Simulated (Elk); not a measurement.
**BaFeO3: moments or none**

Aim: find out whether BaFeO3 carries moments when they start parallel, and what they gain.

Method: PBE with U = 4.50 eV on Fe d; all-electron APW+lo, Dirac cores, scalar-relativistic bands, in Elk 11.2.3 (patched build).

The database entry behind the starting cell differs from later determinations by our own check (an axis about 1.3 % long against later determinations), so it need not match the best structure at ambient conditions.

**1. Set-up**

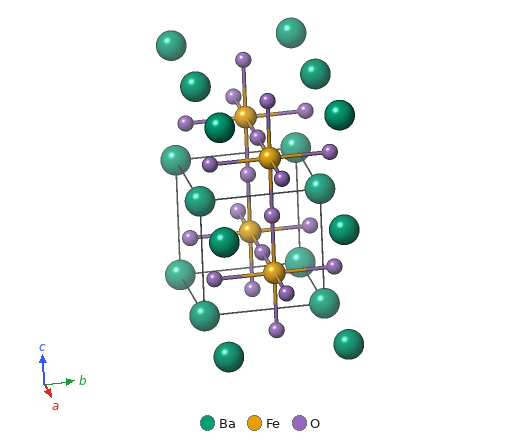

The cell as given, slightly off an axis (barium teal, iron orange, oxygen purple). 2×1×2 cells are drawn. Some periodic images of atoms are drawn too.

**2. Start 1: ferro +**

The parallel start comes first: it fits the smallest cell, keeps the most symmetry and shows whether parallel moments form. A Hubbard U of customary size acts on the open shell; it was not fitted to this crystal.

Moments are seeded by fields in the spheres (the last three columns under atoms), set against the wanted direction and reduced each loop.

elk.in

```
tasks
  0
  33
  73

xctype
  20

rgkmax
  7.0

nempty
  12

swidth
  0.001837

reducebf
  0.6

epsengy
  1e-05

maxscl
  100

lmaxi
  3

lmaxo
  10

lmaxapw
  10

spinpol
  .true.

sppath
  './'

avec
  7.59669902100 0.00000000000 0.00000000000
  0.00000000000 7.59669902100 0.00000000000
  0.00000000000 0.00000000000 7.59669902100

atoms
  3
  'Ba.in'
  1
  0.0000000000 0.0000000000 0.0000000000   0.000000 0.000000 0.000000
  'Fe.in'
  1
  0.5000000000 0.5000000000 0.5000000000   0.000000 0.000000 -0.400000
  'O.in'
  3
  0.5000000000 0.5000000000 0.0000000000   0.000000 0.000000 0.000000
  0.0000000000 0.5000000000 0.5000000000   0.000000 0.000000 0.000000
  0.5000000000 0.0000000000 0.5000000000   0.000000 0.000000 0.000000

ngridk
  6 6 6

dft+u
  1 1
  2 2 0.165372 0.000000

plot3d
  0 0 0
  1 0 0
  0 1 0
  0 0 1
  21 21 21
```

Command:

```sh
OMP_NUM_THREADS=4 elk
```

Numbers of over 12 decimals in the logs are rounded to 6 here.

Log:

```text
┌─────────────────────────┐
│ Elk code version 11.2.3 │
└─────────────────────────┘

All units are atomic (Hartree, Bohr, etc.)

┌─────────────────────────────────────────────────┐
│ Ground-state run starting from atomic densities │
└─────────────────────────────────────────────────┘

Lattice vectors :
   7.596699021       0.000000000       0.000000000
   0.000000000       7.596699021       0.000000000
   0.000000000       0.000000000       7.596699021

Reciprocal lattice vectors :
  0.8270941484       0.000000000       0.000000000
   0.000000000      0.8270941484       0.000000000
   0.000000000       0.000000000      0.8270941484

Unit cell volume      :    438.4042548
Brillouin zone volume :   0.5658024774

Muffin-tin inner radius fraction :   0.1000000000E-01

Nuclei treated as point charges

Species : 1 (Ba)
 parameters loaded from : Ba.in
 name : barium
 nuclear charge    :   -56.00000000
 electronic charge :    56.00000000
 atomic mass :    250331.8071
 muffin-tin radius :    2.800000000
 number of radial points in muffin-tin :   1393
 inner part over the whole radius :   0.9950032293E-02
 number on inner part of muffin-tin    :    996
 approximate nuclear radius :   0.9171481901E-04
 number of mesh points to nuclear radius :    504
 atomic positions (lattice), magnetic fields (Cartesian) :
  1 :   0.00000000  0.00000000  0.00000000    0.00000000  0.00000000  0.00000000

Species : 2 (Fe)
 parameters loaded from : Fe.in
 name : iron
 nuclear charge    :   -26.00000000
 electronic charge :    26.00000000
 atomic mass :    101799.2075
 muffin-tin radius :    2.141914006
 number of radial points in muffin-tin :    993
 inner part over the whole radius :   0.9919286542E-02
 number on inner part of muffin-tin    :    698
 approximate nuclear radius :   0.7160107270E-04
 number of mesh points to nuclear radius :    334
 atomic positions (lattice), magnetic fields (Cartesian) :
  1 :   0.50000000  0.50000000  0.50000000    0.00000000  0.00000000 -0.40000000

Species : 3 (O)
 parameters loaded from : O.in
 name : oxygen
 nuclear charge    :   -8.000000000
 electronic charge :    8.000000000
 atomic mass :    29165.12205
 muffin-tin radius :    1.606435505
 number of radial points in muffin-tin :    593
 inner part over the whole radius :   0.9821042156E-02
 number on inner part of muffin-tin    :    406
 approximate nuclear radius :   0.5115538663E-04
 number of mesh points to nuclear radius :    174
 atomic positions (lattice), magnetic fields (Cartesian) :
  1 :   0.50000000  0.50000000  0.00000000    0.00000000  0.00000000  0.00000000
  2 :   0.00000000  0.50000000  0.50000000    0.00000000  0.00000000  0.00000000
  3 :   0.50000000  0.00000000  0.50000000    0.00000000  0.00000000  0.00000000

Total number of atoms per unit cell :    5
Total muffin-tin volume :    185.2095994
 ratio of muffin-tin to unit cell volume :   0.4224630518

Spin treatment :
 spin-polarised
 global magnetic field (Cartesian) :    0.000000000       0.000000000       0.000000000
 collinear magnetisation in z-direction

Number of Bravais lattice symmetries :   48
Number of crystal symmetries         :   48
Crystal has inversion symmetry
Real symmetric eigensolver will be used

k-point grid :      6     6     6
k-point offset :    0.000000000       0.000000000       0.000000000
k-point set is reduced with full crystal symmetry group
Total number of k-points :       20

Muffin-tin radius times maximum |G+k| :    7.000000000
 using average radius
Maximum |G+k| for APW functions       :    3.585617181
Maximum (1/2)|G+k|²                   :    6.428325284
Maximum |G| for potential and density :    12.00000000
Constant for pseudocharge density :    8
 order of it for each species :   15  15  15
 order of it for pair densities of each species (exact exchange by exxq0 0: 19) :   15  12   5
Radial integration step length :    1

G-vector grid sizes :     30    30    30
Number of G-vectors :    12893

Maximum angular momentum used for
 APW functions            :   10
 outer part of muffin-tin :   10
 inner part of muffin-tin :    3

Total nuclear charge    :   -106.0000000
Total core charge       :    52.00000000
Total valence charge    :    54.00000000
Total excess charge     :    0.000000000
Total electronic charge :    106.0000000

Effective Wigner radius, rₛ :   0.9957724243

Number of empty states         :     60
Total number of valence states :    176
Total number of core states    :     52

Third-order local-orbitals added for an l without core states : T
Total number of local-orbitals :     65

Exchange-correlation functional :     20     0     0
 Perdew-Burke-Ernzerhof, Phys. Rev. Lett. 77, 3865 (1996)
 gradient requirement :    1
 generalised gradient approximation (GGA)

DFT+U calculation
 fully localised limit (FLL)
 see Phys. Rev. B 52, R5467 (1995)
 species : 2 (Fe), l = 2, U =   0.16537200, J =   0.00000000

Smearing type :    3
 Fermi-Dirac
Smearing width :   0.1837000000E-02
Effective electronic temperature (K) :    580.0787206

Mixing type :    3
 Broyden mixing, J. Phys. A: Math. Gen. 17, L317 (1984)

Kohn-Sham potential initialised from atomic data

┌──────────────────────────────┐
│ Self-consistent loop started │
└──────────────────────────────┘

┌─────────────────┐
│ Loop number : 1 │
└─────────────────┘

Energies :
 Fermi                       :     0.141789
 sum of occupied eigenvalues :     -5867.5853291144
 electron kinetic            :      10197.300170663
 core electron kinetic       :      9748.5345310825
 Coulomb                     :     -19556.107228924
 Coulomb potential           :     -15703.214216856
 nuclear-nuclear             :     -1027.0915150280
 electron-nuclear            :     -21375.665862274
 Hartree                     :      2846.6501483782
 Madelung                    :     -11704.500120496
 xc potential                :     -361.48072880637
 xc effective B-field        :    -0.286947
 external B-field            :      0.000000
 exchange                    :     -274.71947412024
 correlation                 :     -5.049561
 DFT+U                       :     0.275387
 electron entropic           :    -0.21714894320319E-03
 total energy                :     -9638.3009242024
 (external B-field energy excluded from total)

Density of states at Fermi energy :    17.38648369
 (states/Hartree/unit cell)

Estimated indirect band gap :   0.7182937727E-02
 from k-point 16 to k-point 4
Estimated direct band gap   :   0.1194535432E-01
 at k-point 3

Charges :
 core                        :    52.00000000
 valence                     :    54.00000000
 interstitial                :    6.611792265
 muffin-tins (core leakage)
  species : 1 (Ba)
[...]
atom 2                    :   0.5167769507E-01
   atom 3                    :   0.5167769507E-01
 total in muffin-tins        :    3.776802099
 total moment                :    3.996970866

┌─────────────────┐
│ Loop number : 2 │
└─────────────────┘

Energies :
 Fermi                       :     0.123281
 sum of occupied eigenvalues :     -5867.7915444365
 electron kinetic            :      10194.530251180
 core electron kinetic       :      9746.6572161501
 Coulomb                     :     -19556.575938951
 Coulomb potential           :     -15703.059982387
 nuclear-nuclear             :     -1027.0915150280
 electron-nuclear            :     -21376.752391711
 Hartree                     :      2847.2679677888
 Madelung                    :     -11705.045947757
 xc potential                :     -358.97876849217
 xc effective B-field        :    -0.314437
 external B-field            :      0.000000
 exchange                    :     -274.77812735388
 correlation                 :     -5.047924
 DFT+U                       :     0.284630
 electron entropic           :    -0.18628499207856E-03
 total energy                :     -9641.5872959439
 (external B-field energy excluded from total)

Density of states at Fermi energy :    15.08229037
 (states/Hartree/unit cell)

Estimated indirect band gap :   0.7562529821E-02
 from k-point 16 to k-point 4
Estimated direct band gap   :   0.3039612201E-01
 at k-point 12

Charges :
 core                        :    52.00000000
 valence                     :    54.00000000
 interstitial                :    6.598783802
 muffin-tins (core leakage)
  species : 1 (Ba)
   atom 1                    :    53.61887031     (  0.5188780236E-05)
  species : 2 (Fe)
   atom 1                    :    22.87099843     ( -0.2192822919E-06)
  species : 3 (O)
   atom 1                    :    7.637115819     ( -0.1718988609E-06)
   atom 2                    :    7.637115819     ( -0.1718988609E-06)
   atom 3                    :    7.637115819     ( -0.1718988609E-06)
 total in muffin-tins        :    99.40121620
 total calculated charge     :    105.9999983
 total charge                :    106.0000000
 error                       :   0.1740856916E-05

Moments :
 interstitial                :   0.1838265103
 muffin-tins
  species : 1 (Ba)
   atom 1                    :   0.3910496910E-02
  species : 2 (Fe)
   atom 1                    :    3.783591365
  species : 3 (O)
   atom 1                    :   0.9557454109E-02
   atom 2                    :   0.9557454109E-02
   atom 3                    :   0.9557454109E-02
 total in muffin-tins        :    3.816174224
 total moment                :    4.000000734

RMS change in Kohn-Sham potential (target) :    2.030179415     (  0.1000000000E-05)
Absolute change in total energy (target)   :    3.286371741     (  0.1000000000E-04)

[... loops 3 to 22 left out ...]

┌──────────────────┐
│ Loop number : 23 │
└──────────────────┘

Energies :
 Fermi                       :     0.234918
 sum of occupied eigenvalues :     -5854.0228875410
 electron kinetic            :      10203.365409256
 core electron kinetic       :      9748.0228095660
 Coulomb                     :     -19561.731323789
 Coulomb potential           :     -15692.703329301
 nuclear-nuclear             :     -1027.0915150280
 electron-nuclear            :     -21397.067614001
 Hartree                     :      2862.4278052400
 Madelung                    :     -11715.379659138
 xc potential                :     -364.35763208675
 xc effective B-field        :    -0.327336
 external B-field            :      0.000000
 exchange                    :     -274.88686368805
 correlation                 :     -5.071758
 DFT+U                       :     0.370628
 electron entropic           :    -0.65746090642920E-03
 total energy                :     -9637.9545657447
 (external B-field energy excluded from total)

Density of states at Fermi energy :    57.10330064
 (states/Hartree/unit cell)

Estimated indirect band gap :   0.2643829112E-02
 from k-point 7 to k-point 6
Estimated direct band gap   :   0.8040141455E-02
 at k-point 10

Charges :
 core                        :    52.00000000
 valence                     :    54.00000000
 interstitial                :    6.835432996
 muffin-tins (core leakage)
  species : 1 (Ba)
   atom 1                    :    53.77075553     (  0.5085024696E-05)
  species : 2 (Fe)
   atom 1                    :    24.05363279     ( -0.2192837201E-06)
  species : 3 (O)
   atom 1                    :    7.113392896     ( -0.1693347280E-06)
   atom 2                    :    7.113392896     ( -0.1693347280E-06)
   atom 3                    :    7.113392896     ( -0.1693347280E-06)
 total in muffin-tins        :    99.16456700
 total calculated charge     :    105.9999963
 total charge                :    106.0000000
 error                       :   0.3658026685E-05

Moments :
 interstitial                :   0.1144751916
 muffin-tins
  species : 1 (Ba)
   atom 1                    :   0.7339221914E-02
  species : 2 (Fe)
   atom 1                    :    3.903484113
  species : 3 (O)
   atom 1                    :   0.5402797684E-01
   atom 2                    :   0.5402797684E-01
   atom 3                    :   0.5402797684E-01
 total in muffin-tins        :    4.072907266
 total moment                :    4.187382457

RMS change in Kohn-Sham potential (target) :   0.3101774415E-06 (  0.1000000000E-05)
Absolute change in total energy (target)   :   0.1936348781E-05 (  0.1000000000E-04)

Convergence targets achieved

┌──────────────────┐
│ Loop number : 24 │
└──────────────────┘

Energies :
 Fermi                       :     0.234918
 sum of occupied eigenvalues :     -5854.0228895236
 electron kinetic            :      10203.365413406
 core electron kinetic       :      9748.0228046915
 Coulomb                     :     -19561.731338191
 Coulomb potential           :     -15692.703308807
 nuclear-nuclear             :     -1027.0915150280
 electron-nuclear            :     -21397.067663307
 Hartree                     :      2862.4278401436
 Madelung                    :     -11715.379683788
 xc potential                :     -364.35765860923
 xc effective B-field        :    -0.327336
 external B-field            :      0.000000
 exchange                    :     -274.88686524082
 correlation                 :     -5.071758
 DFT+U                       :     0.370628
 electron entropic           :    -0.65746899426419E-03
 total energy                :     -9637.9545772527
 (external B-field energy excluded from total)

Density of states at Fermi energy :    57.10400278
 (states/Hartree/unit cell)

Estimated indirect band gap :   0.2643838561E-02
 from k-point 7 to k-point 6
Estimated direct band gap   :   0.8040596197E-02
 at k-point 10

Charges :
 core                        :    52.00000000
 valence                     :    54.00000000
 interstitial                :    6.835432988
 muffin-tins (core leakage)
  species : 1 (Ba)
   atom 1                    :    53.77075543     (  0.5085022735E-05)
  species : 2 (Fe)
   atom 1                    :    24.05363504     ( -0.2192836188E-06)
  species : 3 (O)
   atom 1                    :    7.113392181     ( -0.1693346405E-06)
   atom 2                    :    7.113392181     ( -0.1693346405E-06)
   atom 3                    :    7.113392181     ( -0.1693346405E-06)
 total in muffin-tins        :    99.16456701
 total calculated charge     :    105.9999963
 total charge                :    106.0000000
 error                       :   0.3658043823E-05

Moments :
 interstitial                :   0.1144737615
 muffin-tins
  species : 1 (Ba)
   atom 1                    :   0.7338884366E-02
  species : 2 (Fe)
   atom 1                    :    3.903486829
  species : 3 (O)
   atom 1                    :   0.5403053685E-01
   atom 2                    :   0.5403053685E-01
   atom 3                    :   0.5403053685E-01
 total in muffin-tins        :    4.072917324
 total moment                :    4.187391085

┌──────────────────────────────┐
│ Self-consistent loop stopped │
└──────────────────────────────┘

Wrote STATE.OUT
```

Run time: 8.2 min. Hardware: 4 threads of Arm Neoverse V1, shared host; peak memory 0.75 GiB; 31 min of CPU time.

Spin moment in the muffin-tin sphere by atom:

| atom | spin moment in the muffin-tin sphere (μB) |
| --- | --- |
| Ba1 | 0.01 |
| Fe2 | 3.90 |
| O3 | 0.05 |
| O4 | 0.05 |
| O5 | 0.05 |

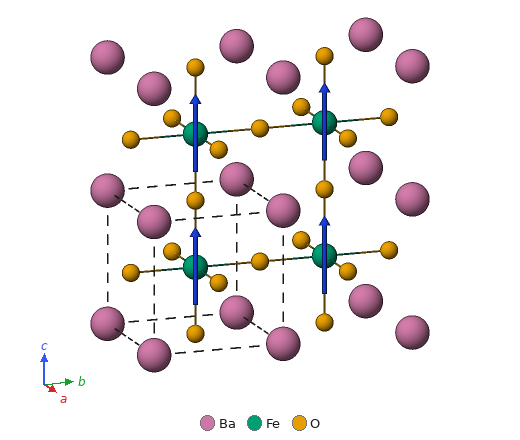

Spin moment in the muffin-tin sphere as arrows, the longest 3.90 μB. Up and down stand for the sign. Arrows give size and sign along the axis of quantisation, drawn up and down the page. 1×2×2 cells are drawn. Some periodic images of atoms are drawn too.

This step gave:

* density of states at the Fermi level: 2.099 states/eV/cell
* moment between the spheres: 0.1145 μB
* magnetization: 4.187 μB
* final state: ferromagnetic

After 24 cycles the largest moment stands at 3.90 μB.

(Continued in part 2 of 2.)

[Logs and program files are shortened in this print: banners, set-up blocks, solver, clock and traceback lines can be left out without a mark of their own.]

[Logs are printed without paths, hosts, clocks, repeated set-up lines and the standing remarks that a program may print on its own settings, such as how far it seeks lower states.]

[Hosts, paths, dates, database ids (printed as entryN), source tags and the programs' standing remarks are cut or masked in the printed files.]

[Where a cell is said to come from a database of computed structures, the database is the Materials Project.]
